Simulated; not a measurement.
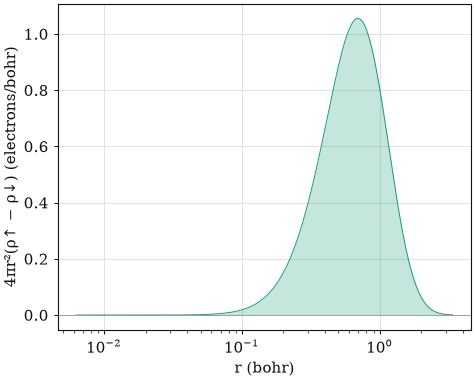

O³⁺ (Z = 8, 5 electrons) in the configuration [He] 2s2 2p1 (high spin). Theory: scalar-relativistic Kohn-Sham, BLYP, spin-polarised, spherical densities, finite nucleus (computed with the in-house radial solver).

```
Z 8
configuration [He] 2s2 2p1
relativity scalar-relativistic
functional b88,lyp
spin polarised
nucleus finite rms 2.6991 fm
c 137.035999084
```

The run was one of a batch (task.json lists them), launched with:
```bash
python run_ks.py task.json out
```

The plot shows the radial spin density.

### What does the plot show?

The curve integrates to 1 unpaired electron, held by 2p (+1). Its largest value, 1.06 electrons/bohr, lies near r = 0.69 bohr. Regions of the opposite sign are negligible.

Timing: the run behind this took 0.11 s on one thread (processor not recorded).
